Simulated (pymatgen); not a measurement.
# X-ray and neutron powder patterns of CsFeF₃

CsFeF₃ in the hexagonal space group P6₃/mmc, a = 6.164 Å and c = 14.870 Å. Both patterns were computed from this one structure by kinematic theory, for Cu Kα₁ radiation (1.5406 Å) and neutrons of 2.52 Å (nuclear scattering alone). The axis Q = 4π sin θ/λ doesn’t depend on the wavelength, so lines of the same planes stand at the same place.

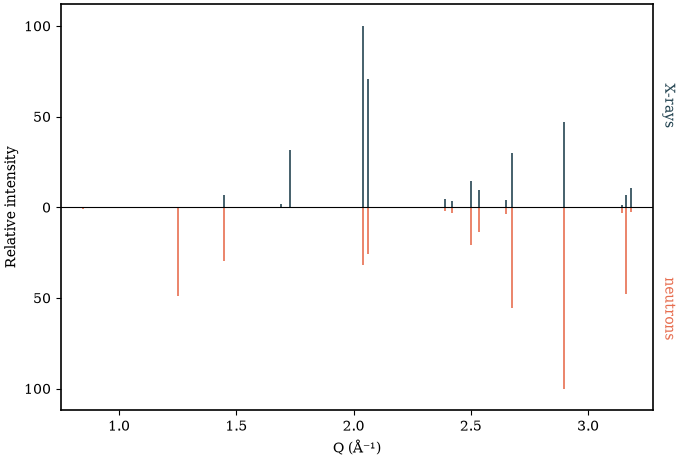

In the range that both cover, (110) (d = 3.082 Å) is the strongest line with X-rays and (204) (d = 2.168 Å) with neutrons. (204) goes from 47 % with X-rays to 100 % with neutrons. (110) goes from 100 % with X-rays to 32 % with neutrons. X-rays scatter from electrons, so Cs with 55 of them outweighs F with 9, and the atoms' scattering falls off towards high Q. Neutrons scatter from nuclei, without such a fall-off, and with scattering lengths that have nothing to do with the number of electrons: 5.4 fm for Cs, 9.4 fm for Fe and 5.7 fm for F. Both patterns are scaled to their strongest line in the range shown; lines under about 0.5 % are missing.

Wall times of the underlying runs (pymatgen, CsFeF3), all on 1 thread of Arm Neoverse N1, shared host:

| run | wall time |
| --- | --- |
| X-ray powder pattern | 2.3 s |
| neutron powder pattern | 2.3 s |
